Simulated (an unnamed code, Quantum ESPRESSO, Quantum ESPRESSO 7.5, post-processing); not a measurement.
# Pd(100), 5 layers against a metal electrode

How does the Fermi level of Pd(100), 5 layers move as charge is added against a counter-electrode?

Main program and level: Quantum ESPRESSO 7.5; plane-wave DFT, PBE, GBRV ultrasoft pseudopotentials (geometry by the unnamed code with PAW datasets; geometry under PBE).

Experimental background.

For Pd (clean (100) face), “Anisotropic work function of elemental crystals” (2019, arxiv:1902.07811) quotes earlier work: work function (clean (100) face) 5.48 eV.

This is a report of a sequence of runs, with most program output left out.

## 1. Starting point

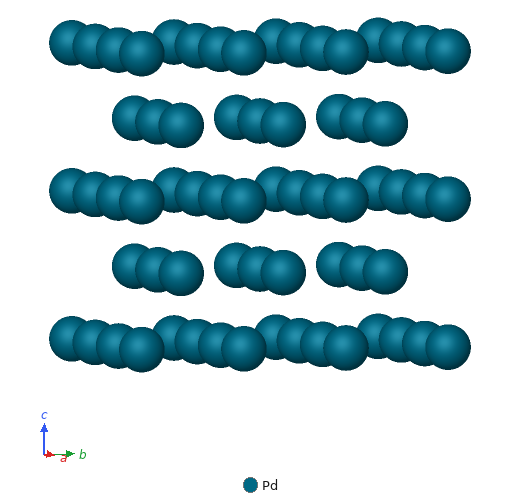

Start, viewed from the side, with the c axis up; palladium blue. 3×3×1 cells are drawn. Some periodic images of atoms are drawn too.

The cell holds 5 atoms: 5 Pd. Its edges and angles: a = 2.751 Å, b = 2.751 Å, c = 22.780 Å, α = 90.0°, β = 90.0°, γ = 90.0°. It derives from Pd. Vacuum lies along c.

## 2. Geometry from the unnamed code

The geometry comes first, from a plane-wave PAW code, so that the later runs on this slab share one structure.

input.yaml reads:

```yaml
crystal:
  lattice:
    - [2.7506453788, 0.0, 0.0]
    - [0.0, 2.7506453788, 0.0]
    - [0.0, 0.0, 22.78]
  atoms:
    - { symbol: Pd, position: [0.0, 0.0, 0.3292361721] }
    - { symbol: Pd, position: [0.5, 0.5, 0.414618086] }
    - { symbol: Pd, position: [0.0, 0.0, 0.5] }
    - { symbol: Pd, position: [0.5, 0.5, 0.585381914] }
    - { symbol: Pd, position: [0.0, 0.0, 0.6707638279] }
kpoints:
  mp_grid: { grid: [10, 10, 1] }
hamiltonian:
  xc: pbe
scf:
  occupations: { method: fermi_dirac, width: 0.1 }
  convergence: { dr2_threshold: 1.0e-08 }
efield:
  axis: 3
  dipole_correction: true
  ramp_position: 0.97
  ramp_width: 0.04
relax:
  f_tol: 0.01
  constraints: [{ sites: [0, 1, 2] }]
output:
  write_potential: true
  write_density: true
  volumetric_format: npy
```

Launch:

```sh
$ dft run input.yaml --threads 4 --pin off --max-ram 8192MiB --backend cpu --events-out ev --progress --plain --runs-dir out
```

It took 14 s on 4 threads of Arm Neoverse V2, shared host; peak memory 0.61 GiB; 54 s of CPU time.

The steps of the relaxation:

```tsv
step	energy less that of the first step (eV)	largest force component (eV/Å)
1	0.0000	0.2186
2	-0.0138	0.0737
3	-0.0151	0.0023
```

Forces are held to the 8 operations that the run works with; a distortion that breaks them can't arise in this run.

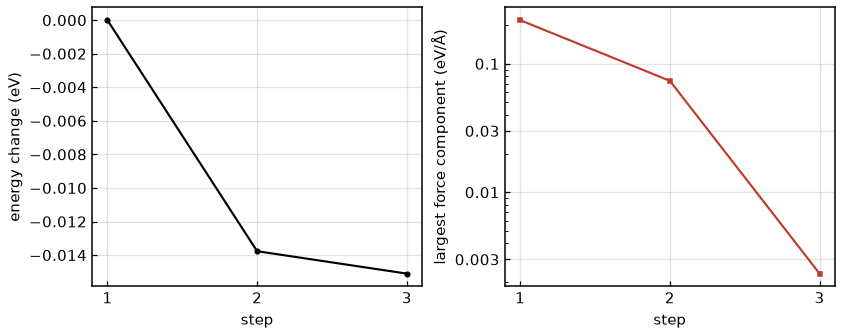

Energy and largest force along the relaxation.

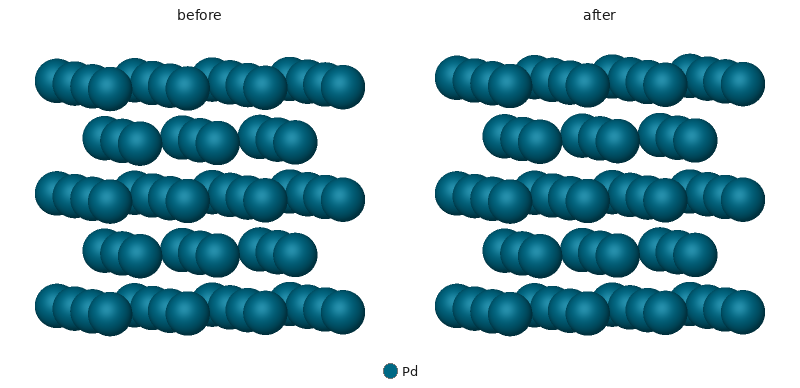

The structure before and after the relaxation, drawn at the same scale.

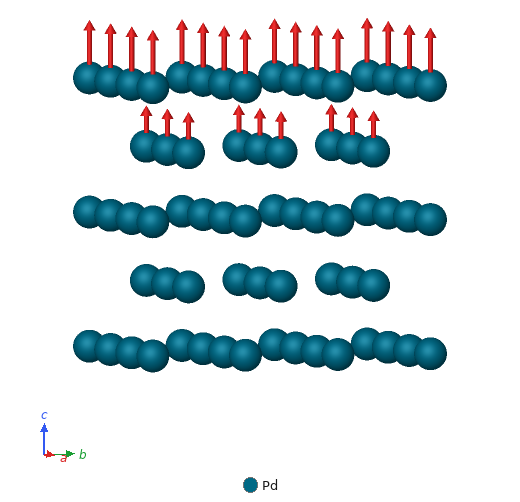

Displacements in the relaxation, exaggerated; the longest in the cell stands for 0.11 Å. 3×3×1 cells are drawn. Some periodic images of atoms are drawn too.

The atoms that moved most (Å):

```tsv
atom	dx	dy	dz	length
Pd5	0.000	0.000	0.106	0.106
Pd4	0.000	0.000	0.065	0.065
```

Final coordinates:

```cif
data_structure
_symmetry_space_group_name_H-M 'P 1'
_symmetry_Int_Tables_number 1
_cell_length_a 2.7506
_cell_length_b 2.7506
_cell_length_c 22.7800
_cell_angle_alpha 90.000
_cell_angle_beta 90.000
_cell_angle_gamma 90.000
_cell_volume 172.35
loop_
_atom_site_label
_atom_site_type_symbol
_atom_site_fract_x
_atom_site_fract_y
_atom_site_fract_z
_atom_site_occupancy
Pd1 Pd 0.00000 0.00000 0.32924 1
Pd2 Pd 0.50000 0.50000 0.41462 1
Pd3 Pd 0.00000 0.00000 0.50000 1
Pd4 Pd 0.50000 0.50000 0.58826 1
Pd5 Pd 0.00000 0.00000 0.67541 1
```

The relaxation lowers the energy by 3 meV an atom. Held were the atoms numbered 1, 2 and 3; the forces quoted are those on the free ones.

This step gave:

* free energy: -34862.9723 eV
* energy at zero smearing: -34862.8180 eV
* smearing term TS: 0.3086 eV
* Fermi energy: 5.586 eV
* symmetry operations: 8
* work function of the upper face: 5.085 eV
* work function of the lower face: 5.071 eV
* dipole along the normal: -5.76e-4 e·Å

## 3. Self-consistent run: charge -0.0227 e

ESM with bc3 puts vacuum below and a metal electrode at the cell's upper end, z = c/2, which holds the counter charge and sets the zero of potential. tot_charge counts missing electrons, so a negative value adds electrons. The energies and forces that the log prints for charged cells are not used here.

Level of this step: plane-wave DFT, PBE, GBRV ultrasoft pseudopotentials (Quantum ESPRESSO 7.5).

q0.in reads:

```
&control
  prefix = 'q0'
  outdir = './out'
  pseudo_dir = './pseudo'
  calculation = 'scf'
  tprnfor = .true.
/
&system
  ibrav = 0
  nat = 5
  ntyp = 1
  ecutwfc = 40
  ecutrho = 200
  occupations = 'smearing'
  smearing = 'mv'
  degauss = 0.02
  assume_isolated = 'esm'
  esm_bc = 'bc3'
  tot_charge = -0.0227
/
&electrons
  conv_thr = 1e-08
  mixing_beta = 0.4
  electron_maxstep = 120
  mixing_mode = 'local-TF'
/
ATOMIC_SPECIES
  Pd  106.4200  pd_pbe_v1.4.uspp.F.UPF
CELL_PARAMETERS angstrom
  2.75064537880000 0.00000000000000 0.00000000000000
  0.00000000000000 2.75064537880000 0.00000000000000
  0.00000000000000 0.00000000000000 22.78000000000000
ATOMIC_POSITIONS crystal
  Pd  0.000000000000 0.000000000000 -0.107237315219
  Pd  0.500000000000 0.500000000000 -0.021855401319
  Pd  0.000000000000 0.000000000000 0.063526512681
  Pd  0.500000000000 0.500000000000 0.151782002955
  Pd  0.000000000000 0.000000000000 0.238931784051
K_POINTS automatic
  10 10 1 0 0 0
```

Launch:

```sh
$ OMP_NUM_THREADS=1 mpirun -n 4 pw.x -nk 4 -in q0.in > q0.out
```

This step gave:

| Property | Result |
| --- | --- |
| Fermi energy | -2.757 eV |
| vacuum line at the lower end of the cell, over the Fermi level | 5.107 eV |
| slope of the potential above | -0.5409 eV/Å |
| vacuum line at the upper end of the cell, over the Fermi level | 2.758 eV |

The potential energy, planar mean oscillates, so the rows of the table below give means over windows of 1.99 Å about each position, cut where the curve ends. Its maxima inside the range that stand out by 2 % of the span (Å: eV): -1.5: -1.33, 0.5: -1.60, 2.5: -0.932, 4.4: -0.852, 7.5: 4.62. Its minima: -2.4: -9.62, -0.5: -9.76, 1.5: -9.81, 3.4: -9.69, 5.5: -9.63.

Electrostatic potential energy of an electron; zero at the Fermi level. Table of potential energy, planar mean by z; means over each step:

```tsv
z (Å)	potential energy, planar mean (eV)
-10.40	5.11
-8.41	5.11
-6.42	5.10
-4.43	4.48
-2.44	-5.32
-0.45	-5.88
1.54	-5.79
3.54	-5.65
5.53	-5.07
7.52	4.28
9.51	3.78
```

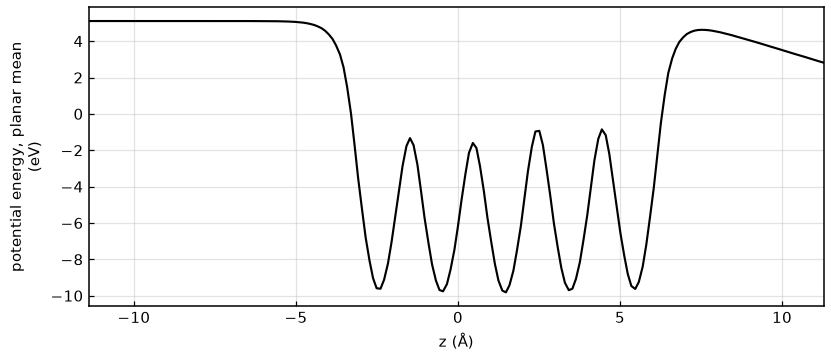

Potential energy, planar mean, plotted against z.

The run needed 38 iterations to bring the estimated error under 1e-08 Ry.

Inside the slab this potential holds the local part of the pseudopotentials, which can be repulsive at the nuclei; only its value in the vacuum has a meaning of its own.

Gauss's law asks for a slope of 180.95 q/A = -0.543 eV/Å in the gap; the run gives -0.541.

## 4. SCF with pw.x: charge -0.0113 e

The charge is stepped; where the run before has converged, its density is the start.

q1.in, as its differences from the input of step 3:

```diff
@@ -1,3 +1,3 @@
 &control
-  prefix = 'q0'
+  prefix = 'q1'
   outdir = './out'
@@ -18,3 +18,3 @@
   esm_bc = 'bc3'
-  tot_charge = -0.0227
+  tot_charge = -0.0113
 /
@@ -25,2 +25,3 @@
   mixing_mode = 'local-TF'
+  startingpot = 'file'
 /
```

Launch:

```sh
$ cp -r out/q0.save out/q1.save
$ OMP_NUM_THREADS=1 mpirun -n 4 pw.x -nk 4 -in q1.in > q1.out
```

Read from the output:

- Fermi energy: -3.937 eV
- vacuum line at the lower end of the cell, over the Fermi level: 5.109 eV
- slope of the potential above: -0.2692 eV/Å
- vacuum line at the upper end of the cell, over the Fermi level: 3.937 eV

The electrode's potential over the Fermi level goes from 2.758 to 3.937 eV, the far face's from 5.107 to 5.109 eV.

## 5. SCF with pw.x

q2.in, as its differences from the input of step 4:

```diff
@@ -1,3 +1,3 @@
 &control
-  prefix = 'q1'
+  prefix = 'q2'
   outdir = './out'
@@ -18,3 +18,3 @@
   esm_bc = 'bc3'
-  tot_charge = -0.0113
+  tot_charge = 0.0
 /
```

Launch:

```sh
$ cp -r out/q1.save out/q2.save
$ OMP_NUM_THREADS=1 mpirun -n 4 pw.x -nk 4 -in q2.in > q2.out
```

Numbers from this step:

```
Fermi energy                                                   : -5.123 eV
vacuum line at the lower end of the cell, over the Fermi level : 5.112 eV
slope of the potential above                                   : 1.44e-4 eV/Å
vacuum line at the upper end of the cell, over the Fermi level : 5.123 eV
```

The run needed 25 iterations to bring the estimated error under 1e-08 Ry.

The electrode's potential over the Fermi level goes from 3.937 to 5.123 eV, the far face's from 5.109 to 5.112 eV.

## 6. Self-consistent run: charge 0.0113 e

q3.in, as its differences from the input of step 5:

```diff
@@ -1,3 +1,3 @@
 &control
-  prefix = 'q2'
+  prefix = 'q3'
   outdir = './out'
@@ -18,3 +18,3 @@
   esm_bc = 'bc3'
-  tot_charge = 0.0
+  tot_charge = 0.0113
 /
```

Launch:

```sh
$ cp -r out/q2.save out/q3.save
$ OMP_NUM_THREADS=1 mpirun -n 4 pw.x -nk 4 -in q3.in > q3.out
```

Numbers from this step:

* Fermi energy: -6.323 eV
* vacuum line at the lower end of the cell, over the Fermi level: 5.109 eV
* slope of the potential above: 0.2695 eV/Å
* vacuum line at the upper end of the cell, over the Fermi level: 6.323 eV

The electrode's potential over the Fermi level goes from 5.123 to 6.323 eV, the far face's from 5.112 to 5.109 eV.

## 7. Ground state: charge 0.0227 e

q4.in, as its differences from the input of step 6:

```diff
@@ -1,3 +1,3 @@
 &control
-  prefix = 'q3'
+  prefix = 'q4'
   outdir = './out'
@@ -18,3 +18,3 @@
   esm_bc = 'bc3'
-  tot_charge = 0.0113
+  tot_charge = 0.0227
 /
```

Launch:

```sh
$ cp -r out/q3.save out/q4.save
$ OMP_NUM_THREADS=1 mpirun -n 4 pw.x -nk 4 -in q4.in > q4.out
```

This step gave:

| Item | Value |
| --- | --- |
| Fermi energy | -7.547 eV |
| vacuum line at the lower end of the cell, over the Fermi level | 5.108 eV |
| slope of the potential above | 0.5413 eV/Å |
| vacuum line at the upper end of the cell, over the Fermi level | 7.546 eV |

The electrode's potential over the Fermi level goes from 6.323 to 7.546 eV, the far face's from 5.109 to 5.108 eV.

## 8. Ground state: charge 0.0454 e

q5.in, as its differences from the input of step 7:

```diff
@@ -1,3 +1,3 @@
 &control
-  prefix = 'q4'
+  prefix = 'q5'
   outdir = './out'
@@ -18,3 +18,3 @@
   esm_bc = 'bc3'
-  tot_charge = 0.0227
+  tot_charge = 0.0454
 /
```

Launch:

```sh
$ cp -r out/q4.save out/q5.save
$ OMP_NUM_THREADS=1 mpirun -n 4 pw.x -nk 4 -in q5.in > q5.out
```

Numbers from this step:

| Property | Result |
| --- | --- |
| Fermi energy | -10.02 eV |
| vacuum line at the lower end of the cell, over the Fermi level | 5.113 eV |
| slope of the potential above | 1.083 eV/Å |
| vacuum line at the upper end of the cell, over the Fermi level | 10.02 eV |

The electrode's potential over the Fermi level goes from 7.546 to 10.016 eV, the far face's from 5.108 to 5.113 eV.

Gauss's law asks for a slope of 180.95 q/A = 1.086 eV/Å in the gap; the run gives 1.083.

Each curve counts from the Fermi level of its own run.

The potential energy (potential at -0.0227 e) oscillates, so the rows of the table below give means over windows of 1.99 Å about each position, cut where the curve ends. Its maxima inside the range that stand out by 2 % of the span (Å: eV): -1.5: -1.33, 0.5: -1.60, 2.5: -0.932, 4.4: -0.852, 7.5: 4.62. Its minima: -2.4: -9.62, -0.5: -9.76, 1.5: -9.81, 3.4: -9.69, 5.5: -9.63.

The runs together. The potential energy by z; means over each step:

```tsv
z (Å)	potential at -0.0227 e (eV)	potential at -0.0113 e (eV)	potential at 0 e (eV)	potential at 0.0113 e (eV)	potential at 0.0227 e (eV)	potential at 0.0454 e (eV)
-10.40	5.11	5.11	5.11	5.11	5.11	5.11
-8.41	5.11	5.11	5.11	5.11	5.11	5.11
-6.42	5.10	5.11	5.11	5.11	5.10	5.11
-4.43	4.48	4.49	4.49	4.49	4.48	4.49
-2.44	-5.32	-5.32	-5.32	-5.32	-5.33	-5.33
-0.45	-5.88	-5.88	-5.87	-5.88	-5.88	-5.88
1.54	-5.79	-5.79	-5.79	-5.80	-5.80	-5.80
3.54	-5.65	-5.65	-5.64	-5.64	-5.64	-5.64
5.53	-5.07	-5.07	-5.07	-5.07	-5.07	-5.07
7.52	4.28	4.46	4.64	4.83	5.02	5.44
9.51	3.78	4.44	5.12	5.81	6.52	7.97
```

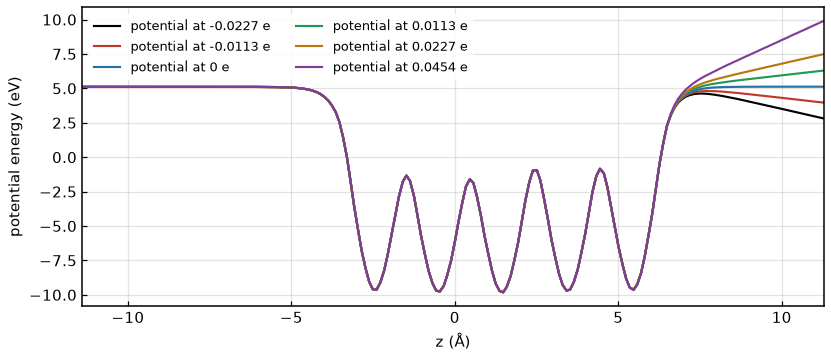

Potential energy against z.

## 9. Potential against charge, and the capacitance

Numbers from this step:

* mean capacitance (straight-line fit): 1.986 μF/cm²
* effective gap ε₀/C: 4.458 Å

Electrode's potential less the Fermi level against charge of the slab:

```tsv
charge of the slab (1e13 e/cm²)	electrode's potential less the Fermi level (eV)
-3.00	2.76
-1.49	3.94
0.00	5.12
1.49	6.32
3.00	7.55
6.00	10.0
```

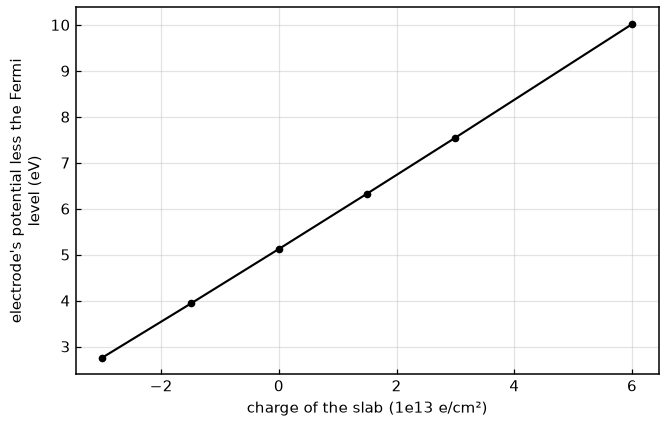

Electrode's potential less the Fermi level against charge of the slab.

Table of differential capacitance by charge of the slab:

```tsv
charge of the slab (1e13 e/cm²)	differential capacitance (μF/cm²)
-2.25	2.05
-0.75	2.02
0.75	1.99
2.25	1.97
4.50	1.95
```

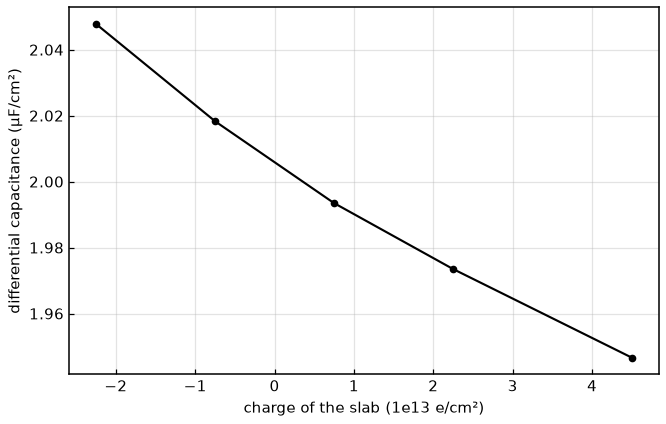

Differential capacitance against charge of the slab.

## 10. SCF with pw.x: constant Fermi level -4.5 eV

GC-SCF turns the question round: the Fermi level is set (gcscf_mu, against the electrode) and the charge is found.

mu0.in, as its differences from the input of step 8:

```diff
@@ -1,3 +1,3 @@
 &control
-  prefix = 'q5'
+  prefix = 'mu0'
   outdir = './out'
@@ -18,10 +18,14 @@
   esm_bc = 'bc3'
-  tot_charge = 0.0454
+  lgcscf = .true.
+  gcscf_mu = -4.5
+  gcscf_conv_thr = 0.001
 /
 &electrons
-  conv_thr = 1e-08
-  mixing_beta = 0.4
-  electron_maxstep = 120
-  mixing_mode = 'local-TF'
-  startingpot = 'file'
+  conv_thr = 1e-09
+  mixing_beta = 0.2
+  electron_maxstep = 160
+  mixing_mode = 'TF'
+  diagonalization = 'rmm-davidson'
+  diago_rmm_conv = .false.
+  diago_full_acc = .true.
 /
```

Launch:

```sh
$ OMP_NUM_THREADS=1 mpirun -n 4 pw.x -nk 4 -in mu0.in > mu0.out
```

Read from the output:

- Fermi energy: -4.500 eV
- charge found by GC-SCF: -0.005932 e
- vacuum line at the lower end of the cell, over the Fermi level: 5.114 eV
- slope of the potential above: -0.1413 eV/Å
- vacuum line at the upper end of the cell, over the Fermi level: 4.500 eV

The potential energy, planar mean oscillates, so the rows of the table below give means over windows of 1.94 Å about each position, cut where the curve ends. Its maxima inside the range that stand out by 2 % of the span (Å: eV): -1.5: -1.33, 0.5: -1.59, 2.5: -0.928, 4.4: -0.843, 8.0: 4.93. Its minima: -2.4: -9.61, -0.5: -9.75, 1.5: -9.81, 3.4: -9.69, 5.5: -9.63.

Electrostatic potential energy of an electron; zero at the Fermi level. The potential energy, planar mean by z; means over each step:

```tsv
z (Å)	potential energy, planar mean (eV)
-10.42	5.11
-8.48	5.11
-6.54	5.11
-4.60	4.75
-2.66	-4.96
-0.72	-5.94
1.22	-5.99
3.16	-5.69
5.10	-5.51
7.04	3.33
8.98	4.83
10.92	4.61
```

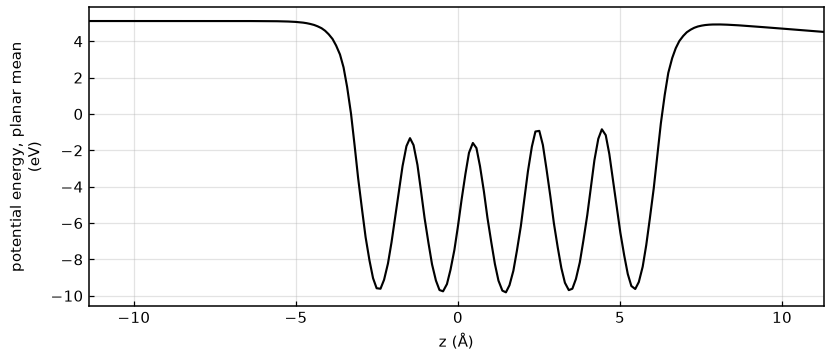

Potential energy, planar mean against z.

Gauss's law asks for a slope of 180.95 q/A = -0.142 eV/Å in the gap; the run gives -0.141.

(Continued in part 2 of 2.)

[Logs are printed without paths, hosts, clocks, repeated set-up lines and the standing remarks that a program may print on its own settings, such as how far it seeks lower states.]

[Hosts, paths, dates, database ids (printed as entryN), source tags and the programs' standing remarks are cut or masked in the printed files.]

[Maps of the electrostatic potential energy from the unnamed code leave out the sawtooth potential of an applied field or a dipole correction, so their vacuum need not be flat; planar profiles and work functions include it.]
